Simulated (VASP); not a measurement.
# CuO: zone-centre modes as displacements

Tenorite (CuO) in the monoclinic space group C2/c. The arrows show how the atoms move in two of the vibrations at the zone centre; half a period later all arrows turn round. Modes computed with LDA+U in VASP (12 × 12 × 6 k-points), at the computed lattice constants.

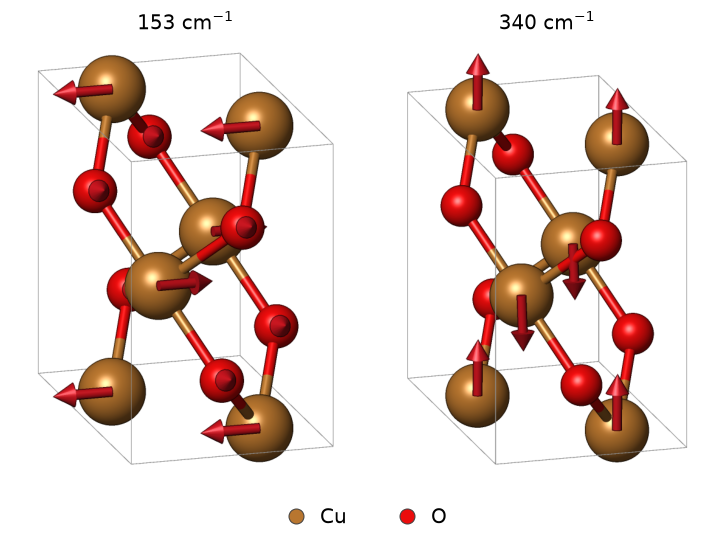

The mode at 153 cm⁻¹: Cu has 95 % of the kinetic energy. The mode at 340 cm⁻¹: Cu has 100 % of the kinetic energy.

Measured cost: 11 min on 8 MPI ranks of Intel Xeon 6975P-C (Granite Rapids), shared host (VASP, finite displacements, LDA+U, spin-polarised, CuO, 4 atoms, k-mesh 12×12×6, cutoff 520 eV).
